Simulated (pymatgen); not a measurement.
# Rb₂MnF₅ seen with X-rays and with neutrons

Rb₂MnF₅ (space group P4/mmm, No. 123), with a = 5.985 Å and c = 4.164 Å (computed by DFT). The two patterns below are simulations from the same structure, for X-rays of 0.2066 Å and neutrons of 1 Å (without magnetic scattering). The axis d doesn’t depend on the wavelength, so lines of the same planes stand at the same place.

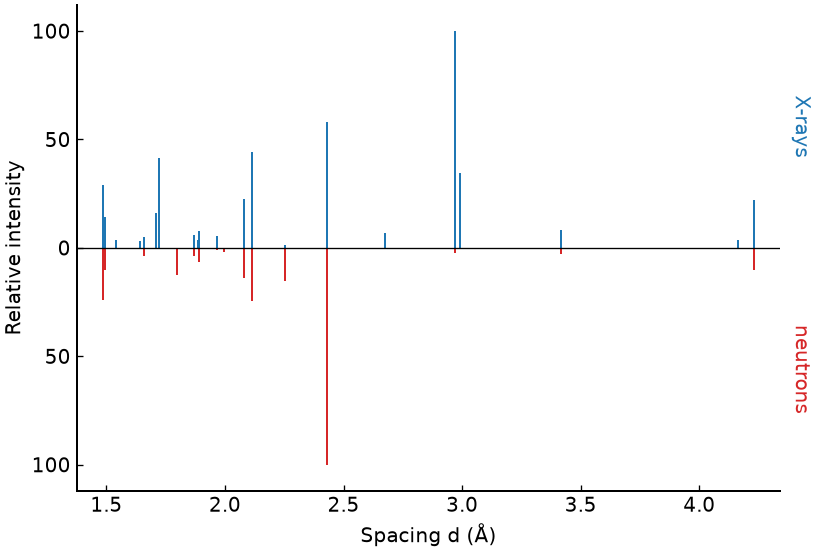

In the range that both cover, (111) (d = 2.968 Å) is the strongest line with X-rays and (201) (d = 2.430 Å) with neutrons. (201) goes from 58 % with X-rays to 100 % with neutrons. (111) goes from 100 % with X-rays to 2 % with neutrons. X-rays scatter from electrons, so Rb with 37 of them outweighs F with 9, and the atoms' scattering falls off towards small d. Neutrons scatter from nuclei, without such a fall-off, and with scattering lengths that have nothing to do with the number of electrons: 7.1 fm for Rb, −3.7 fm for Mn and 5.7 fm for F. The negative sign of Mn means a phase opposite to that of the other nuclei. The X-ray pattern was computed with B factors of 0.2 to 0.3 Å², the neutron pattern with B factors of 0.2 to 0.3 Å². Both patterns are scaled to their strongest line in the range shown; lines under about 1 % are missing. Whether Rb₂MnF₅ takes this structure at room conditions isn't tested here.

Wall times of the underlying runs (pymatgen, Rb2MnF5), all on 1 thread of Arm Neoverse V2, shared host:

| run | wall time |
| --- | --- |
| X-ray powder pattern | 1.2 s |
| neutron powder pattern | 1.2 s |
